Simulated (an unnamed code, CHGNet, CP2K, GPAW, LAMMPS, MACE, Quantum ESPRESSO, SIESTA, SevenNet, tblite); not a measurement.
# Quantum ESPRESSO runs on glassy 77Na2O-23TiO2 (mol %) (66 atoms)

Aim: run glassy 77Na2O-23TiO2 (mol %) (66 atoms) in Quantum ESPRESSO and see how near its forces come to a plane-wave reference.

Method: the method is named at each step, in Quantum ESPRESSO 7.5.

## 1. The structure

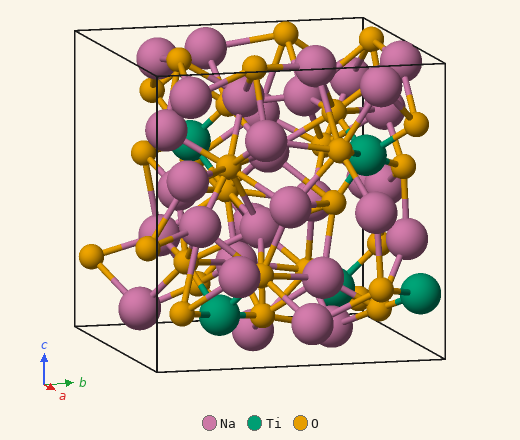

Start, viewed slightly off an axis; sodium pink, titanium teal, oxygen orange. Some periodic images of atoms are drawn too.

The cell holds 66 atoms: 34 Na, 5 Ti and 27 O. Its edges and angles: a = 9.229 Å, b = 9.229 Å, c = 9.229 Å, α = 90.0°, β = 90.0°, γ = 90.0°. 66 atoms (34 Na, 5 Ti, 27 O) placed at random at 3.15 g/cm³, melted at 4000 K for 10 ps at fixed volume with the Morse and Coulomb pair potential with partial charges (Pedone, Malavasi, Menziani, Cormack and Segre, J. Phys. Chem. B 110, 11780 (2006)). Quenched from 4000 K to 300 K at 10 K/ps and fixed volume, held 10 ps at zero pressure.

The yardstick, on the same geometry:

```
method                                           : Kohn-Sham DFT, PBE, PAW, plane waves (unnamed code); cutoff 420 eV, Γ point, fermi-dirac smearing of 0.05 eV; PAW set soft_2
r.m.s. force component                           : 0.6986 eV/Å
longest force                                    : 3.675 eV/Å
pressure                                         : 7.324 GPa
gap (highest filled to lowest empty level) : 2.302 eV
SCF cycles                                       : 11
time                                             : 11 s on 4 threads of Arm Neoverse V1, shared host
CPU time                                         : 39 s
```

## 2. PBE, sssp-1.3.0-efficiency, 60/480 Ry

Method: Kohn-Sham DFT, PBE, SSSP efficiency 1.3.0 pseudopotentials, plane waves.

File pw.in:

```
&control
  calculation = 'scf'
  pseudo_dir = './pseudo'
  outdir = './tmp'
  disk_io = 'none'
  tprnfor = .true.
  tstress = .true.
/
&system
  ibrav = 0
  nat = 66
  ntyp = 3
  ecutwfc = 60
  ecutrho = 480
  nosym = .true.
  occupations = 'smearing'
  smearing = 'fd'
  degauss = 0.003675
/
&electrons
  conv_thr = 3.3e-07
  electron_maxstep = 100
  mixing_beta = 0.4
  mixing_mode = 'plain'
  diagonalization = 'david'
/
ATOMIC_SPECIES
Na 22.990 Na.upf
Ti 47.867 Ti.upf
O 15.999 O.upf
CELL_PARAMETERS angstrom
9.22896 0.00000 0.00000
0.00000 9.22896 0.00000
0.00000 0.00000 9.22896
ATOMIC_POSITIONS crystal
Na 0.24669 0.22367 0.33706
Na 0.09726 0.98756 0.46990
Na 0.36640 0.45650 0.25361
Na 0.97124 0.29435 0.30472
Na 0.13853 0.57675 0.34288
Na 0.55484 0.48706 0.39866
Na 0.58903 0.96370 0.94357
Na 0.25248 0.21503 0.93558
Na 0.71523 0.63127 0.96290
Na 0.96858 0.76999 0.50050
Na 0.88089 0.14092 0.62055
Na 0.49692 0.52914 0.64520
Na 0.05938 0.94076 0.80801
Na 0.38009 0.11776 0.11686
Na 0.35439 0.97363 0.74824
Na 0.46334 0.75957 0.03808
Na 0.81536 0.51605 0.50687
Na 0.58960 0.14952 0.74795
Na 0.67647 0.66830 0.24025
Na 0.28917 0.53550 0.00912
Na 0.94741 0.55468 0.13073
Na 0.37379 0.71852 0.45209
Na 0.30710 0.70884 0.79818
Na 0.01831 0.21938 0.05198
Na 0.56252 0.99228 0.33929
Na 0.73421 0.22553 0.44060
Na 0.83903 0.16348 0.89578
Na 0.33522 0.98234 0.48896
Na 0.55749 0.42582 0.84641
Na 0.07620 0.61628 0.70830
Na 0.04037 0.44275 0.92743
Na 0.46422 0.22558 0.52450
Na 0.88271 0.81114 0.91356
Na 0.85876 0.41923 0.74179
Ti 0.65404 0.31552 0.12579
Ti 0.17502 0.85088 0.12123
Ti 0.85939 0.95460 0.20194
Ti 0.18973 0.34607 0.64234
Ti 0.66602 0.82097 0.64579
O 0.27210 0.45392 0.77402
O 0.18604 0.80962 0.60619
O 0.21731 0.99580 0.26993
O 0.69756 0.85725 0.13050
O 0.78787 0.39908 0.97849
O 0.26388 0.16364 0.62017
O 0.15289 0.38287 0.15109
O 0.86524 0.00713 0.39705
O 0.52224 0.23743 0.28853
O 0.66173 0.34522 0.62626
O 0.77821 0.96342 0.76090
O 0.29716 0.72271 0.20525
O 0.00557 0.98301 0.05220
O 0.53786 0.74670 0.77606
O 0.77280 0.42704 0.27303
O 0.62844 0.71890 0.48446
O 0.78806 0.14757 0.15857
[... 6 atom lines left out ...]
O 0.04770 0.25482 0.79479
O 0.02617 0.40058 0.55008
O 0.82782 0.68420 0.69268
O 0.54304 0.49638 0.09959
K_POINTS gamma
```

Command:

```console
$ OMP_NUM_THREADS=1 mpirun -np 2 pw.x -in pw.in > output.txt
```

The program printed:

```text
Program PWSCF
     gamma-point specific algorithms are used
     Parallelization info
     sticks:   dense  smooth     PW     G-vecs:    dense   smooth      PW
     Min        5796    2894    728               470749   166389   20924
     Max        5801    2895    729               470752   166390   20927
     Sum       11597    5789   1457               941501   332779   41851
     bravais-lattice index     =            0
     lattice parameter (alat)  =      17.4402  a.u.
     unit-cell volume          =    5304.6275 (a.u.)^3
     number of atoms/cell      =           66
     number of atomic types    =            3
     number of electrons       =       528.00
     number of Kohn-Sham states=          317
     kinetic-energy cutoff     =      60.0000  Ry
     charge density cutoff     =     480.0000  Ry
     scf convergence threshold =      3.3E-07
     mixing beta               =       0.4000
     number of iterations used =            8  plain     mixing
     Exchange-correlation= SLA  PW   PBX  PBC
                           (   1   4   3   4   0   0   0)
     crystal axes: (cart. coord. in units of alat)
               a(1) = (   1.000000   0.000000   0.000000 )
               a(2) = (   0.000000   1.000000   0.000000 )
               a(3) = (   0.000000   0.000000   1.000000 )
     reciprocal axes: (cart. coord. in units 2 pi/alat)
               b(1) = (  1.000000  0.000000  0.000000 )
               b(2) = (  0.000000  1.000000  0.000000 )
               b(3) = (  0.000000  0.000000  1.000000 )
     PseudoPot. # 1 for Na:
     Pseudo is Ultrasoft, Zval =  9.0
     PseudoPot. # 2 for Ti:
     Pseudo is Ultrasoft + core correction, Zval = 12.0
     PseudoPot. # 3 for O :
     Pseudo is Projector augmented-wave + core cor, Zval =  6.0
     atomic species   valence    mass     pseudopotential
     Na                9.00    22.99000     Na( 1.00)
     Ti               12.00    47.86700     Ti( 1.00)
     O                 6.00    15.99900     O ( 1.00)
     No symmetry found
   Cartesian axes
     number of k points=     1  Fermi-Dirac smearing, width (Ry)=  0.0037
                       cart. coord. in units 2pi/alat
        k(    1) = (   0.0000000   0.0000000   0.0000000), wk =   2.0000000
     Dense  grid:   470751 G-vectors     FFT dimensions: ( 125, 125, 125)
     Smooth grid:   166390 G-vectors     FFT dimensions: (  90,  90,  90)
     Check: negative core charge=   -0.000003
     Initial potential from superposition of free atoms
     starting charge     522.7859, renormalised to     528.0000
     negative rho (up, down):  7.123E-03 0.000E+00
     Starting wfcs are  328 randomized atomic wfcs
     Self-consistent Calculation
     iteration #  1     ecut=    60.00 Ry     beta= 0.40
     negative rho (up, down):  6.465E-03 0.000E+00
     total energy              =   -4962.82981291 Ry
     estimated scf accuracy    <      16.52185702 Ry
     iteration #  2     ecut=    60.00 Ry     beta= 0.40
     negative rho (up, down):  6.418E-03 0.000E+00
     total energy              =   -4966.37730723 Ry
     estimated scf accuracy    <       1.44620741 Ry
     iteration #  3     ecut=    60.00 Ry     beta= 0.40
     negative rho (up, down):  6.943E-03 0.000E+00
     total energy              =   -4966.51570798 Ry
     estimated scf accuracy    <       0.43121080 Ry
     iteration #  4     ecut=    60.00 Ry     beta= 0.40
     negative rho (up, down):  6.964E-03 0.000E+00
     total energy              =   -4966.53362777 Ry
     estimated scf accuracy    <       0.12815448 Ry
     iteration #  5     ecut=    60.00 Ry     beta= 0.40
     negative rho (up, down):  6.994E-03 0.000E+00
     total energy              =   -4966.54299657 Ry
     estimated scf accuracy    <       0.03270638 Ry
     iteration #  6     ecut=    60.00 Ry     beta= 0.40
[...]
total energy              =   -4966.54757536 Ry
     estimated scf accuracy    <       0.00251318 Ry
[...]
total energy              =   -4966.54832046 Ry
[...]
iteration # 11     ecut=    60.00 Ry     beta= 0.40
[...]
total energy              =   -4966.54832464 Ry
     estimated scf accuracy    <       0.00000154 Ry
     iteration # 12     ecut=    60.00 Ry     beta= 0.40
[...]
total energy              =   -4966.54832541 Ry
     estimated scf accuracy    <       0.00000048 Ry
     iteration # 13     ecut=    60.00 Ry     beta= 0.40
     negative rho (up, down):  6.918E-03 0.000E+00
     End of self-consistent calculation
          k = 0.0000 0.0000 0.0000 ( 20926 PWs)   bands (ev):
   -50.1418 -50.1150 -49.9167 -49.8926 -49.8775 -45.9088 -45.8985 -45.8479
   -45.7178 -45.5571 -45.5461 -45.5002 -45.4375 -45.4355 -45.3344 -45.2842
   -45.2797 -45.2587 -45.1723 -45.1578 -45.1219 -45.0943 -45.0703 -45.0079
   -44.9846 -44.9645 -44.9107 -44.9091 -44.8451 -44.8417 -44.8215 -44.6986
   -44.6857 -44.6395 -44.5323 -44.5259 -44.5211 -44.4945 -44.3996 -26.4832
   -26.4787 -26.4160 -26.3807 -26.3763 -26.3654 -26.3572 -26.3372 -26.3236
[...]
11.1502  11.2037  11.3229  11.4856  11.7804  11.8486  12.0681  12.1463
    12.2332  12.3257  12.4513  12.5512  12.6610  12.7040  12.8141  12.8837
    12.9682  13.0455  13.1040  13.2018  13.3751  13.5624  13.6265  13.7541
    13.7998  14.0909  14.1228  14.3410  14.4040
     the Fermi energy is     7.1589 ev
!    total energy              =   -4966.54832569 Ry
     estimated scf accuracy    <       0.00000006 Ry
     smearing contrib. (-TS)   =      -0.00000000 Ry
     internal energy E=F+TS    =   -4966.54832569 Ry
     The total energy is F=E-TS. E is the sum of the following terms:
     one-electron contribution =   -2716.74104754 Ry
     hartree contribution      =    1572.00391071 Ry
     xc contribution           =    -784.13024389 Ry
     ewald contribution        =   -2780.81748152 Ry
     one-center paw contrib.   =    -256.86346345 Ry
     convergence has been achieved in  13 iterations
     negative rho (up, down):  6.918E-03 0.000E+00
     Forces acting on atoms (cartesian axes, Ry/au):
     atom    1 type  1   force =     0.00246178    0.02429532   -0.00019110
     atom    2 type  1   force =    -0.03365581    0.01174863   -0.00987461
     atom    3 type  1   force =    -0.01697444   -0.01503938   -0.03137610
     atom    4 type  1   force =    -0.01320540    0.00051998    0.00828052
     atom    5 type  1   force =    -0.00716217   -0.00353831    0.00424859
     atom    6 type  1   force =     0.03986972   -0.03803526   -0.00540025
[...]
atom   64 type  3   force =    -0.05319178    0.02795512   -0.04935813
     atom   65 type  3   force =     0.03341543   -0.02152091    0.01621460
     atom   66 type  3   force =    -0.03052969    0.04139718   -0.01884959
     Total force =     0.379032     Total SCF correction =     0.000570
     Computing stress (Cartesian axis) and pressure
     negative rho (up, down):  6.918E-03 0.000E+00
          total   stress  (Ry/bohr**3)                   (kbar)     P=       76.94
   0.00053870  -0.00002896   0.00001013           79.25       -4.26        1.49
  -0.00002896   0.00041467  -0.00003819           -4.26       61.00       -5.62
   0.00001013  -0.00003819   0.00061577            1.49       -5.62       90.58
     Message from routine punch:
     Nothing written, as per user request (disk_io='none')
```

Banners, paths, timers and routine set-up lines are dropped from the logs unmarked, and long logs keep their key lines alone; longer cuts are marked.

Compared with the plane-wave run:

```yaml
r_m_s_force_component: 0.6926 eV/Å
r_m_s_difference_of_force_components: 23.56 meV/Å
longest_difference_of_force_vectors: 103.7 meV/Å
force_difference_over_r_m_s_force: 3.372 %
slope_of_forces_against_the_reference_s: 0.9908
correlation_of_force_components: 0.9995
spacing_of_highest_filled_and_lowest_empty_level: 2.301 eV
gap_difference: -0.0012 eV
pressure: 7.694 GPa
pressure_difference: 0.37 GPa
```

Length of the force difference by element (eV/Å):

```
element  atoms    mean   most
     Na     34   0.026  0.067
      O     27   0.051   0.10
     Ti      5  0.0059  0.012
```

Levels nearest the highest filled one (eV from it): -0.56, -0.53, -0.50, -0.40, -0.35, -0.34, -0.28, -0.23, -0.12, -0.09, -0.05, 0.00, 2.30, 3.27, 3.40, 3.40, 3.50, 3.60, 3.63, 3.68, 3.76, 3.80, 3.88, 4.00.

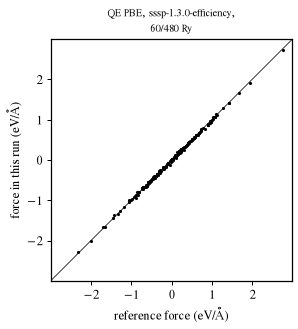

Force components against those of the reference; the line marks equality.

A closer look about O40, which bears the longest force: 11 atoms, nearest first, numbered in the order of the input, with positions taken from that point.

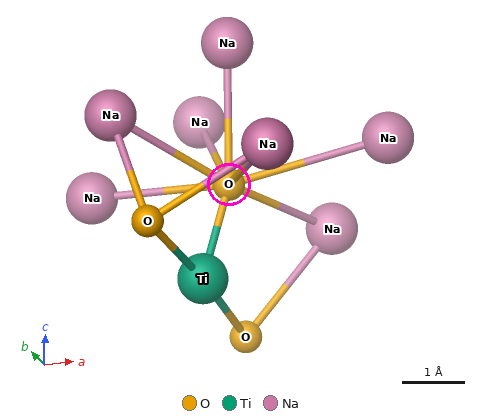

The atoms of the table, within 2.8 Å (arrows a, b, c point along x, y, z); some may hide others; the central atom is ringed.

```
atom      x      y      z  distance (Å)  bonds     Fx     Fy  Fz (eV/Å)
 O40   0.00   0.00   0.00          0.00      8   1.42   1.90       2.73
Ti38  -0.76  -1.00  -1.22          1.75      5  -0.56  -2.00      -1.33
Na20   0.16   0.75   2.17          2.30      5  -0.07  -0.20       0.67
Na23   0.32   2.35   0.22          2.39      5  -0.67   0.38      -0.08
Na30  -1.81   1.50  -0.61          2.43      5  -0.29   0.62      -0.04
Na12   2.07   0.69  -1.19          2.49      5  -0.39   0.53      -0.42
Na31  -2.14  -0.10   1.42          2.57      5   0.43   0.78       0.30
 O61   0.34  -0.14  -2.62          2.64      8   0.95   0.54      -0.69
 Na8  -0.18  -2.20   1.49          2.67      5   0.32   0.20      -1.05
Na29   2.63  -0.26   0.67          2.73      5   0.23  -0.91       1.29
 O63  -2.07  -1.84   0.19          2.78      8  -0.19  -0.68       0.25
```

Forces lie 3.4 % from the reference's.

## 3. PBE+D3(BJ), sssp-1.3.0-efficiency, 60/480 Ry

Method: Kohn-Sham DFT, PBE+D3(BJ), SSSP efficiency 1.3.0 pseudopotentials, plane waves.

Edit pw.in of step 2 so:

```diff
@@ -18,2 +18,5 @@
   degauss = 0.003675
+  vdw_corr = 'dft-d3'
+  dftd3_version = 4
+  dftd3_threebody = .false.
 /
```

The program printed:

```text
[banner, memory and clock lines left out]
Program PWSCF
     gamma-point specific algorithms are used
     bravais-lattice index     =            0
     lattice parameter (alat)  =      17.4402  a.u.
     unit-cell volume          =    5304.6275 (a.u.)^3
[... lines left out ...]
     total energy              =   -4964.09869658 Ry
[... lines left out ...]
     total energy              =   -4967.64619090 Ry
[... lines left out ...]
     total energy              =   -4967.78459165 Ry
[... lines left out ...]
     total energy              =   -4967.81720831 Ry
[... lines left out ...]
     total energy              =   -4967.81720908 Ry
[... lines left out ...]
     the Fermi energy is     7.1589 ev
!    total energy              =   -4967.81720936 Ry
[... lines left out ...]
     The total energy is F=E-TS. E is the sum of the following terms:
     one-electron contribution =   -2716.74104754 Ry
     hartree contribution      =    1572.00391071 Ry
     xc contribution           =    -784.13024389 Ry
     ewald contribution        =   -2780.81748152 Ry
     DFT-D3 Dispersion         =      -1.26888367 Ry
     one-center paw contrib.   =    -256.86346345 Ry
     convergence has been achieved in  13 iterations
     negative rho (up, down):  6.918E-03 0.000E+00
     Forces acting on atoms (cartesian axes, Ry/au):
     atom    1 type  1   force =     0.00227788    0.02427060   -0.00015170
     atom    2 type  1   force =    -0.03390581    0.01196016   -0.00979205
     atom    3 type  1   force =    -0.01693694   -0.01500542   -0.03132336
[...]
atom   65 type  3   force =     0.03334937   -0.02158296    0.01630315
     atom   66 type  3   force =    -0.03057915    0.04124006   -0.01886753
     Total force =     0.378650     Total SCF correction =     0.000570
     Computing stress (Cartesian axis) and pressure
     negative rho (up, down):  6.918E-03 0.000E+00
          total   stress  (Ry/bohr**3)                   (kbar)     P=       41.20
   0.00029506  -0.00002875   0.00001045           43.40       -4.23        1.54
  -0.00002875   0.00017199  -0.00003775           -4.23       25.30       -5.55
   0.00001045  -0.00003775   0.00037313            1.54       -5.55       54.89
     Message from routine punch:
     Nothing written, as per user request (disk_io='none')
```

Numbers from this run, and their distance from the reference:

```yaml
r_m_s_force_component: 0.6919 eV/Å
r_m_s_difference_of_force_components: 24.5 meV/Å
longest_difference_of_force_vectors: 106.7 meV/Å
force_difference_over_r_m_s_force: 3.506 %
slope_of_forces_against_the_reference_s: 0.9898
correlation_of_force_components: 0.9994
spacing_of_highest_filled_and_lowest_empty_level: 2.301 eV
gap_difference: -0.0012 eV
pressure: 4.12 GPa
pressure_difference: -3.205 GPa
```

Against the first run (3.4 %), the force difference from the reference is 3.5 %; the model has changed, so this is no error of the program alone.

[end of part 1 of 2]

[Also dropped from logs without a mark: logging warnings of Python, and SIESTA's first energy breakdown and zero terms.]

[Logs are printed without paths, hosts, clocks, repeated set-up lines and the standing remarks that a program may print on its own settings, such as how far it seeks lower states.]

[Hosts, paths, dates, database ids (printed as entryN), source tags and the programs' standing remarks are cut or masked in the printed files.]
